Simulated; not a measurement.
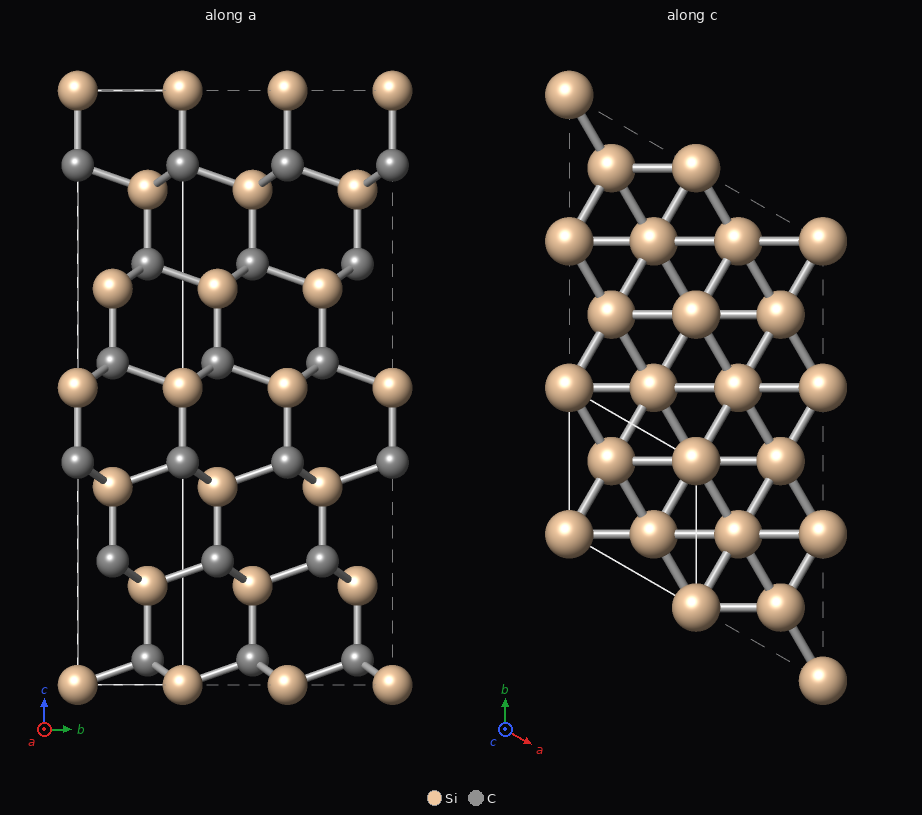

Structure drawing (ball-and-stick), viewed along the a axis and along the c axis. The conventional unit cell (solid box) is repeated to 2×3×1 cells.

SiC, space group P6_3mc (No. 186), a = 3.07 Å, b = 3.07 Å, c = 15.08 Å, α = 90.00°, β = 90.00°, γ = 120.00°.

All computed values are from DFT HSE06, scalar-relativistic, plane waves, PAW. Settings: a kinetic-energy cutoff of 420 eV, a 12×12×2 sampling of the Brillouin zone, Gaussian smearing of 0.02 eV, no spin polarisation.

Question: Metal or not?

Answer: A semiconductor at this level, with a gap of 2.92 eV on the k-mesh (the true edges may lie between mesh points, so the gap can be somewhat smaller).

Origin of the cell: a structure listed in the Materials Project. Atoms and cell were optimised with DFT HSE06, scalar-relativistic, plane waves, PAW.

Cost: the HSE06 cell relaxation behind this (12 atoms in its input) needed 12 min of wall time on 8 threads of AMD EPYC (Zen 3), with a peak memory of 5.7 GiB. The host was shared with other jobs. The program was a development build.
